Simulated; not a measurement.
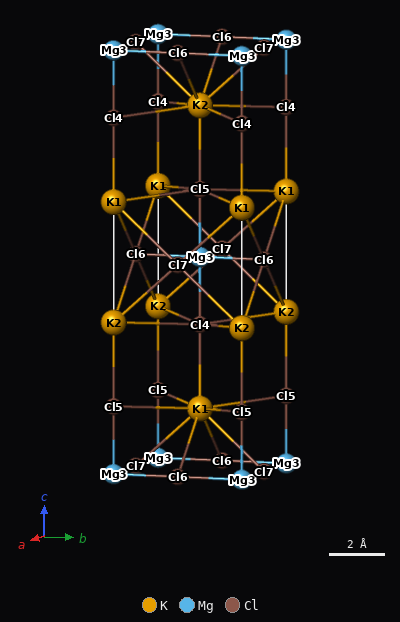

Fig. 1: The input geometry (ball-and-stick view of the cell 2 times as large as that of the calculation, set on its symmetry axes, seen slightly off an axis; atoms are numbered from 1 in the order of the input). An atom can appear more than once, as a periodic image.

# Geometry relaxation of K2MgCl4 (part 1 of 2)

The run: geometry relaxation of K2MgCl4 (I4/mmm, 7 atoms in the cell). Method and program: DFT, r2SCAN, plane waves, PAW, no spin polarisation.

The structure derives from a Materials Project entry. The geometry comes from this level: PBE. Figures and captions count atoms from 1; the log counts them from 0 in places.

What the program printed
```
basis.fft_grid_basis auto: the FFT boxes are laid along the combinations [[1, -1, 0], [0, 1, 0], [1, 0, 1]] of the cell's own vectors, 7.084, 8.640 and 5.009 Å long. The dense box has 54×64×40 points. Along the cell's own vectors, as sized, it would have 64×64×64, 1.90 times as many. Of the 16 symmetry operations that the crystal satisfies within crystal.symmetry.tolerance (time reversal apart; of a slab, those that keep its plane) the dense box along the cell's own vectors carries 16, and the one as laid loses 14 of those. basis.fft_grid_basis: typed keeps the cell's own vectors: state it where this run's energies or levels are differenced outside the engine with another run's, or held beside a run that keeps those vectors. Those combinations have planes normal to reciprocal vector 3, as the cell's own vectors have. Each planar average written beside output.write_density, output.write_potential has a row for each plane of the box: 40. The volumetric files lie along those combinations, not along the cell's own vectors: a cube or XSF file states them, and fields.json those of NumPy files.
Engine: dft, aarch64-unknown-linux-gnu
Pseudopotentials: kind: paw
Pseudopotential: K, paw, valence charge 9, recommended cutoff 500 eV (meta_gga), K.paw
Pseudopotential: Mg, paw, valence charge 10, recommended cutoff 500 eV (meta_gga), Mg.paw
Pseudopotential: Cl, paw, valence charge 7, recommended cutoff 500 eV (meta_gga), Cl.paw
Functional definition: r2SCAN
  parameter k0 = 0.174
  parameter k1 = 0.065
  parameter a1 = 4.9479
  exchange = r2scan_x(k0 = k0, k1 = k1, a1 = a1)
  correlation = r2scan_c
Crystal: 7 atoms, lattice volume = 197.744 Å³
Basis set: ecut = 500 eV, 5005 PW (Γ), FFT grids on a1−a2, a2, a1+a3, exchange–correlation on 216×256×160 points (64 copies of the dense FFT grid, shifted against one another)
Bands: 35, of which v1, the nominal top of the filled ones, is band 28 counted from 1 (27 counted from 0)
Symmetry: 16 space group operations
Space group: I4/mmm (ITA 139), of the structure as read, at distance tolerance 5.8e-5 Å
k-points: 30 of 216
Non-local potential: K, projectors of the file, l = 0: 3, l = 1: 2, l = 2: 2
Non-local potential: Mg, projectors of the file, l = 0: 3, l = 1: 2, l = 2: 1
Non-local potential: Cl, projectors of the file, l = 0: 2, l = 1: 2, l = 2: 2
PAW form: soft (Blöchl's): semilocal exchange-correlation on the pseudo side does not see the compensation charge
PAW frozen core: K, regenerated for the run's functional (the file was generated under x = pbe(κ = 0.804, μ = 0.2195149727645171), c = pbe(β = 0.06672455060314922))
PAW frozen core: Mg, regenerated for the run's functional (the file was generated under x = pbe(κ = 0.804, μ = 0.2195149727645171), c = pbe(β = 0.06672455060314922))
PAW frozen core: Cl, regenerated for the run's functional (the file was generated under x = pbe(κ = 0.804, μ = 0.2195149727645171), c = pbe(β = 0.06672455060314922))
PAW one-centre angular grid: K, 302 points (default); XC on 160 Gauss nodes
PAW one-centre angular grid: Mg, 302 points (default); XC on 224 Gauss nodes
PAW one-centre angular grid: Cl, 302 points (default); XC on 160 Gauss nodes
Initial density: superposition of atomic densities (neutral atoms: chi_scale 0, normalization atom), corrected by the library's trained network
Initial wavefunctions: pseudopotential atomic-orbital guess
Functional: x = r2scan, c = r2scan; τ floored in thin density (d = 2e-4 eV/Å³)
SCF iter   1: F=—  HF=-9360.892521 eV  |F-HF|=—  |Δ(HF+E_count)|=         —  Δρ=4.65e-3  dr2=2.36e-2  dr2_τ=8.97e-3  ethr=1.77e-3  ⟨swp⟩=11.2  Hψ=5638  notcnv=0
preconditioner: auto → Resta (q_TF=auto, 2.211 Å⁻¹)  ε∞=2.4  [insulator: Δε(μ)=5.539 eV  Ē_g=14.587 eV  σ=0.020 eV  W_gap=1.00  n_scr=32 (ndim 8)  ℏωp=17.5 eV  f_vac=0.118  D(μ)=0.00/eV (n_scr^D=0)  ε∞_Penn≈2.4]
SCF iter   2: F=—  HF=-9360.960281 eV  |F-HF|=—  |Δ(HF+E_count)|=   6.78e-2  Δρ=2.27e-3  dr2=5.97e-3  dr2_τ=1.93e-4  ethr=4.21e-5  ⟨swp⟩=3.4  Hψ=2414  notcnv=0  defer=78
SCF iter   3: F=—  HF=-9360.959904 eV  |F-HF|=—  |Δ(HF+E_count)|=   3.76e-4  Δρ=4.28e-4  dr2=2.93e-4  dr2_τ=3.21e-5  ethr=1.07e-5  ⟨swp⟩=3.0  Hψ=1944  notcnv=0  defer=78
SCF iter   4: F=—  HF=-9360.959936 eV  |F-HF|=—  |Δ(HF+E_count)|=   3.14e-5  Δρ=6.23e-5  dr2=7.99e-6  dr2_τ=1.43e-6  ethr=5.23e-7  ⟨swp⟩=2.1  Hψ=1433  notcnv=0  defer=78
SCF iter   5: F=—  HF=-9360.959977 eV  |F-HF|=—  |Δ(HF+E_count)|=   4.09e-5  Δρ=1.64e-5  dr2=4.53e-7  dr2_τ=6.93e-8  ethr=1.43e-8  ⟨swp⟩=2.2  Hψ=1752  notcnv=0  defer=78
SCF iter   6: F=-9360.959977 eV  HF=-9360.959977 eV  |F-HF|=2.91e-8  |Δ(HF+E_count)|=   3.92e-7  Δρ=3.71e-6  dr2=3.69e-8  dr2_τ=5.30e-9  ethr=1.79e-10  ⟨swp⟩=8.0  Hψ=6990  notcnv=0
SCF 1 converged in 6 iterations: F = -9360.959977 eV  dr2 = 3.69e-8
  greatest PAW one-centre occupation: 1.000 electrons in one spin orbital (limit 2), on the Mg atom at site 2 (counted from 0), in its partial waves of l = 0
relax step   1: F+E_penalty+E_count = -9360.95997716 eV  Δ(F+E_penalty+E_count) = +0.000e0 eV  max|allowed force component| = 5.187e-2 eV/Å  Δτ_max = 0.0000 Å  P = -0.948 GPa  Ω = 197.744 Å³  (6 SCF iters, dr2 threshold 1.00e-7 eV, accepted)
Crystal: 7 atoms, lattice volume = 193.472 Å³
Basis set: ecut = 500 eV, 4901 PW (Γ), FFT grids on a1−a2, a2, a1+a3, exchange–correlation on 216×256×160 points (64 copies of the dense FFT grid, shifted against one another)
Initial density: handed on by an earlier stage of this run
Initial wavefunctions: those handed on with the density
iter 1 solved again at ethr=2.46e-6 eV; its pass at ethr=3.10e-3 eV (dr2=1.38e-3 eV) is discarded
SCF iter   1: F=—  HF=-9360.967849 eV  |F-HF|=—  |Δ(HF+E_count)|=         —  Δρ=6.44e-4  dr2=1.44e-3  dr2_τ=1.10e-2  ethr=2.46e-6  ⟨swp⟩=3.0  Hψ=6350  notcnv=0
preconditioner: auto → Resta (q_TF=auto, 2.219 Å⁻¹)  ε∞=2.5  [insulator: Δε(μ)=5.620 eV  Ē_g=14.655 eV  σ=0.020 eV  W_gap=1.00  n_scr=32 (ndim 8)  ℏωp=17.7 eV  f_vac=0.113  D(μ)=0.00/eV (n_scr^D=0)  ε∞_Penn≈2.5]
SCF iter   2: F=—  HF=-9360.978859 eV  |F-HF|=—  |Δ(HF+E_count)|=   1.10e-2  Δρ=3.78e-4  dr2=4.99e-4  dr2_τ=1.41e-5  ethr=2.46e-6  ⟨swp⟩=3.4  Hψ=2276  notcnv=0
SCF iter   3: F=—  HF=-9360.978723 eV  |F-HF|=—  |Δ(HF+E_count)|=   1.35e-4  Δρ=1.60e-4  dr2=5.39e-5  dr2_τ=8.15e-6  ethr=8.91e-7  ⟨swp⟩=2.0  Hψ=1802  notcnv=0
SCF iter   4: F=—  HF=-9360.978745 eV  |F-HF|=—  |Δ(HF+E_count)|=   2.18e-5  Δρ=4.45e-5  dr2=3.71e-6  dr2_τ=5.72e-7  ethr=9.63e-8  ⟨swp⟩=2.0  Hψ=1682  notcnv=0
SCF iter   5: F=-9360.978749 eV  HF=-9360.978749 eV  |F-HF|=1.61e-7  |Δ(HF+E_count)|=   3.63e-6  Δρ=9.46e-6  dr2=1.56e-7  dr2_τ=3.17e-8  ethr=1.25e-9  ⟨swp⟩=8.9  Hψ=7167  notcnv=0
SCF 2 converged in 5 iterations: F = -9360.978749 eV  dr2 = 1.56e-7
relax step   2: F+E_penalty+E_count = -9360.97874880 eV  Δ(F+E_penalty+E_count) = -1.877e-2 eV  max|allowed force component| = 1.745e-2 eV/Å  Δτ_max = 0.0052 Å  P = -0.418 GPa  Ω = 193.472 Å³  energy of the carried Pulay correction = +3.689e-4 eV  (5 SCF iters, dr2 threshold 7.00e-7 eV, accepted)
Crystal: 7 atoms, lattice volume = 189.932 Å³
Basis set: ecut = 500 eV, 4757 PW (Γ), FFT grids on a1−a2, a2, a1+a3, exchange–correlation on 216×256×160 points (64 copies of the dense FFT grid, shifted against one another)
iter 1 solved again at ethr=2.02e-6 eV; its pass at ethr=3.10e-3 eV (dr2=1.13e-3 eV) is discarded
SCF iter   1: F=—  HF=-9360.976433 eV  |F-HF|=—  |Δ(HF+E_count)|=         —  Δρ=6.42e-4  dr2=1.18e-3  dr2_τ=1.19e-2  ethr=2.02e-6  ⟨swp⟩=2.6  Hψ=6383  notcnv=0
preconditioner: auto → Resta (q_TF=auto, 2.226 Å⁻¹)  ε∞=2.5  [insulator: Δε(μ)=5.704 eV  Ē_g=14.706 eV  σ=0.020 eV  W_gap=1.00  n_scr=32 (ndim 8)  ℏωp=17.9 eV  f_vac=0.109  D(μ)=0.00/eV (n_scr^D=0)  ε∞_Penn≈2.5]
SCF iter   2: F=—  HF=-9360.983606 eV  |F-HF|=—  |Δ(HF+E_count)|=   7.17e-3  Δρ=3.62e-4  dr2=4.03e-4  dr2_τ=1.38e-5  ethr=2.02e-6  ⟨swp⟩=3.1  Hψ=2154  notcnv=0
SCF iter   3: F=—  HF=-9360.983510 eV  |F-HF|=—  |Δ(HF+E_count)|=   9.56e-5  Δρ=1.45e-4  dr2=4.08e-5  dr2_τ=6.51e-6  ethr=7.20e-7  ⟨swp⟩=2.0  Hψ=1788  notcnv=0
SCF iter   4: F=—  HF=-9360.983526 eV  |F-HF|=—  |Δ(HF+E_count)|=   1.60e-5  Δρ=4.26e-5  dr2=3.03e-6  dr2_τ=4.50e-7  ethr=7.29e-8  ⟨swp⟩=2.0  Hψ=1686  notcnv=0
SCF iter   5: F=-9360.983529 eV  HF=-9360.983529 eV  |F-HF|=1.22e-7  |Δ(HF+E_count)|=   3.01e-6  Δρ=8.42e-6  dr2=1.02e-7  dr2_τ=2.32e-8  ethr=9.58e-10  ⟨swp⟩=8.9  Hψ=7232  notcnv=0
SCF 3 converged in 5 iterations: F = -9360.983529 eV  dr2 = 1.02e-7
relax step   3: F+E_penalty+E_count = -9360.98352931 eV  Δ(F+E_penalty+E_count) = -4.781e-3 eV  max|allowed force component| = 8.483e-3 eV/Å  Δτ_max = 0.0108 Å  P = +0.030 GPa  Ω = 189.932 Å³  energy of the carried Pulay correction = +6.807e-4 eV  (5 SCF iters, dr2 threshold 5.36e-7 eV, accepted)
Crystal: 7 atoms, lattice volume = 190.157 Å³
iter 1 solved again at ethr=3.49e-7 eV; its pass at ethr=3.10e-3 eV (dr2=1.95e-4 eV) is discarded
SCF iter   1: F=—  HF=-9360.982944 eV  |F-HF|=—  |Δ(HF+E_count)|=         —  Δρ=2.66e-4  dr2=2.06e-4  dr2_τ=2.28e-3  ethr=3.49e-7  ⟨swp⟩=2.2  Hψ=5546  notcnv=0
preconditioner: auto → Resta (q_TF=auto, 2.225 Å⁻¹)  ε∞=2.5  [insulator: Δε(μ)=5.690 eV  Ē_g=14.672 eV  σ=0.020 eV  W_gap=1.00  n_scr=32 (ndim 8)  ℏωp=17.9 eV  f_vac=0.110  D(μ)=0.00/eV (n_scr^D=0)  ε∞_Penn≈2.5]
SCF iter   2: F=—  HF=-9360.983588 eV  |F-HF|=—  |Δ(HF+E_count)|=   6.44e-4  Δρ=1.18e-4  dr2=3.17e-5  dr2_τ=2.73e-6  ethr=3.49e-7  ⟨swp⟩=2.0  Hψ=1980  notcnv=0
SCF iter   3: F=—  HF=-9360.983579 eV  |F-HF|=—  |Δ(HF+E_count)|=   9.20e-6  Δρ=3.67e-5  dr2=1.43e-6  dr2_τ=3.59e-7  ethr=5.66e-8  ⟨swp⟩=2.0  Hψ=1246  notcnv=0
SCF iter   4: F=—  HF=-9360.983611 eV  |F-HF|=—  |Δ(HF+E_count)|=   3.26e-5  Δρ=9.96e-6  dr2=2.27e-7  dr2_τ=1.80e-8  ethr=2.55e-9  ⟨swp⟩=2.0  Hψ=1757  notcnv=0
SCF iter   5: F=-9360.983611 eV  HF=-9360.983611 eV  |F-HF|=2.73e-9  |Δ(HF+E_count)|=   3.76e-8  Δρ=1.77e-6  dr2=5.59e-9  dr2_τ=3.77e-10  ethr=2.03e-11  ⟨swp⟩=6.1  Hψ=6892  notcnv=0
SCF 4 converged in 5 iterations: F = -9360.983611 eV  dr2 = 5.59e-9
relax step   4: F+E_penalty+E_count = -9360.98361146 eV  Δ(F+E_penalty+E_count) = -8.215e-5 eV  max|allowed force component| = 8.451e-3 eV/Å  Δτ_max = 0.0048 Å  P = +0.012 GPa  Ω = 190.157 Å³  energy of the carried Pulay correction = +6.607e-4 eV  (5 SCF iters, dr2 threshold 1.14e-8 eV, accepted)
Crystal: 7 atoms, lattice volume = 190.186 Å³
iter 1 solved again at ethr=9.35e-9 eV; its pass at ethr=3.10e-3 eV (dr2=5.24e-6 eV) is discarded
SCF iter   1: F=—  HF=-9360.983601 eV  |F-HF|=—  |Δ(HF+E_count)|=         —  Δρ=4.56e-5  dr2=4.32e-6  dr2_τ=5.72e-5  ethr=9.35e-9  ⟨swp⟩=3.0  Hψ=6119  notcnv=0
preconditioner: auto → Resta (q_TF=auto, 2.225 Å⁻¹)  ε∞=2.5  [insulator: Δε(μ)=5.692 eV  Ē_g=14.675 eV  σ=0.020 eV  W_gap=1.00  n_scr=32 (ndim 8)  ℏωp=17.9 eV  f_vac=0.110  D(μ)=0.00/eV (n_scr^D=0)  ε∞_Penn≈2.5]
SCF iter   2: F=—  HF=-9360.983640 eV  |F-HF|=—  |Δ(HF+E_count)|=   3.95e-5  Δρ=2.69e-5  dr2=1.60e-6  dr2_τ=4.05e-8  ethr=7.71e-9  ⟨swp⟩=2.0  Hψ=1800  notcnv=0
SCF iter   3: F=—  HF=-9360.983640 eV  |F-HF|=—  |Δ(HF+E_count)|=   3.34e-7  Δρ=9.37e-6  dr2=1.12e-7  dr2_τ=1.55e-8  ethr=2.85e-9  ⟨swp⟩=2.1  Hψ=1770  notcnv=0
SCF iter   4: F=—  HF=-9360.983640 eV  |F-HF|=—  |Δ(HF+E_count)|=   1.76e-7  Δρ=3.52e-6  dr2=1.49e-8  dr2_τ=1.67e-9  ethr=2.00e-10  ⟨swp⟩=2.0  Hψ=1761  notcnv=0
SCF iter   5: F=-9360.983640 eV  HF=-9360.983640 eV  |F-HF|=1.14e-9  |Δ(HF+E_count)|=   2.26e-8  Δρ=1.01e-6  dr2=1.27e-9  dr2_τ=1.53e-10  ethr=7.97e-12  ⟨swp⟩=7.0  Hψ=5940  notcnv=0
SCF 5 converged in 5 iterations: F = -9360.983640 eV  dr2 = 1.27e-9
relax step   5: F+E_penalty+E_count = -9360.98364018 eV  Δ(F+E_penalty+E_count) = -2.872e-5 eV  max|allowed force component| = 1.920e-3 eV/Å  Δτ_max = 0.0006 Å  P = +0.001 GPa  Ω = 190.186 Å³  energy of the carried Pulay correction = +6.581e-4 eV  (5 SCF iters, dr2 threshold 4.46e-9 eV, accepted)
Initial wavefunctions: pseudopotential atomic-orbital guess (no wavefunctions were taken with the density)
iter 1 solved again at ethr=1.90e-7 eV; its pass at ethr=3.10e-3 eV (dr2=1.07e-4 eV) is discarded
SCF iter   1: F=—  HF=-9360.982947 eV  |F-HF|=—  |Δ(HF+E_count)|=         —  Δρ=4.09e-5  dr2=2.99e-7  dr2_τ=1.90e-6  ethr=1.90e-7  ⟨swp⟩=3.1  Hψ=8695  notcnv=0
preconditioner: auto → Resta (q_TF=auto, 2.225 Å⁻¹)  ε∞=2.5  [insulator: Δε(μ)=5.691 eV  Ē_g=14.675 eV  σ=0.020 eV  W_gap=1.00  n_scr=32 (ndim 8)  ℏωp=17.9 eV  f_vac=0.110  D(μ)=0.00/eV (n_scr^D=0)  ε∞_Penn≈2.5]
SCF iter   2: F=—  HF=-9360.982976 eV  |F-HF|=—  |Δ(HF+E_count)|=   2.89e-5  Δρ=2.16e-5  dr2=8.20e-8  dr2_τ=9.54e-8  ethr=5.34e-10  ⟨swp⟩=2.2  Hψ=1902  notcnv=0
SCF iter   3: F=—  HF=-9360.982977 eV  |F-HF|=—  |Δ(HF+E_count)|=   4.09e-7  Δρ=1.11e-6  dr2=7.24e-10  dr2_τ=3.32e-10  ethr=1.46e-10  ⟨swp⟩=2.0  Hψ=1770  notcnv=0
SCF iter   4: F=-9360.982977 eV  HF=-9360.982977 eV  |F-HF|=4.37e-11  |Δ(HF+E_count)|=  9.17e-10  Δρ=1.74e-7  dr2=2.51e-11  dr2_τ=5.83e-12  ethr=1.00e-12  ⟨swp⟩=8.8  Hψ=5896  notcnv=0
SCF 6 converged in 4 iterations: F = -9360.982977 eV  dr2 = 2.51e-11
relax step   6: F+E_penalty+E_count = -9360.98297657 eV  Δ(F+E_penalty+E_count) = +6.636e-4 eV  max|allowed force component| = 1.976e-3 eV/Å  Δτ_max = 0.0000 Å  P = +0.002 GPa  Ω = 190.186 Å³  stress off target by 2.67e-3 GPa  SCF on the basis re-selected at this cell (its energy is not comparable with the rows above)  (4 SCF iters)
```

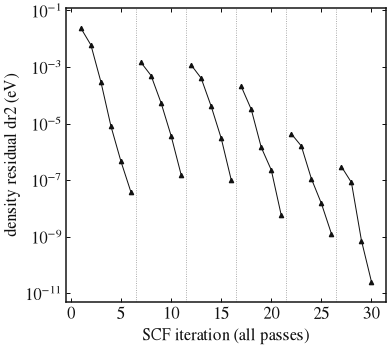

Fig. 2: Convergence of the self-consistent field: density residual dr2 against the SCF iteration. The dotted lines part the SCF passes of the relaxation: geometry steps, rejected trials and re-solves on a re-selected basis. The 6 passes take 4 to 6 iterations each, 30 in all.

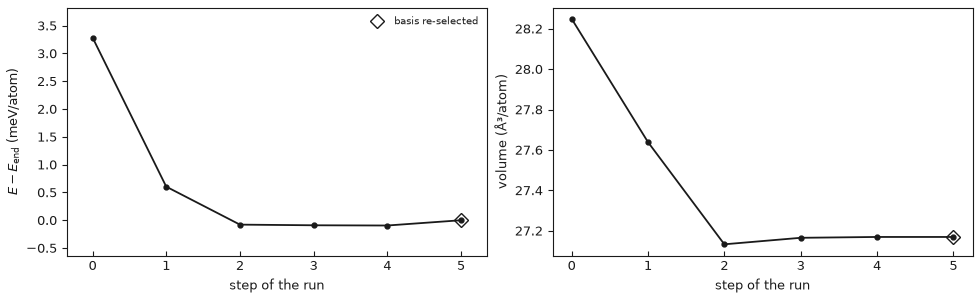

Fig. 3: Progress of the relaxation, step by step (the first geometry is step 0 here and step 1 in the log).

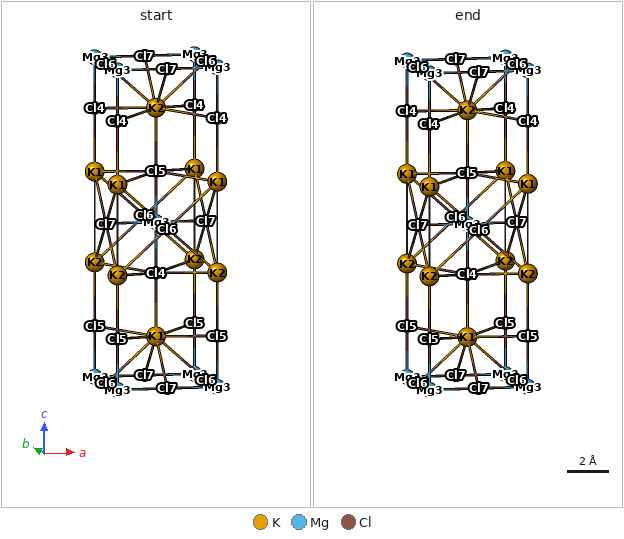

Fig. 4: Before (left) and after (right) the relaxation, at one scale (ball-and-stick view of the cell 2 times as large as that of the calculation, set on its symmetry axes, seen slightly off an axis). Over 4 geometry steps the energy falls by 3.4 meV per atom. Largest force component: 0.052 eV/Å at the start, 0.002 eV/Å at the end. Pressure: −0.95 GPa at the start and 0.00 GPa at the end. The largest moves relative to the cell, 0.012 Å, are those of Cl4 and Cl5. By element the largest moves are Cl 0.012 Å, K 0.008 Å. Mg stays in place. The volume changes by −3.8 %, with a = b 5.009 → 4.937 Å (−1.5 %), c 15.761 → 15.609 Å (−1.0 %). Among the contacts that change: K1–Cl5 3.553 → 3.503 Å, K1–Cl6 3.361 → 3.314 Å, Mg3–Cl6 2.505 → 2.468 Å, K1–Cl4 3.127 → 3.092 Å. The space group stays I4/mmm (No. 139). A last SCF at the same geometry on a re-selected plane-wave basis shifts the energy by +0.1 meV per atom. (Atoms are counted from 1 in the order of the input.)

The r2SCAN relaxation behind this (7 atoms in its input) took 47 s (wall time) on 4 threads of Arm Neoverse V1, with a peak memory of 1.2 GiB. Command: `dft run input.yaml --threads 4 --pin off --max-ram 5529MiB --backend cpu --events-out ev --progress --plain --runs-dir out`. The host was shared with other jobs. The program was a development build.
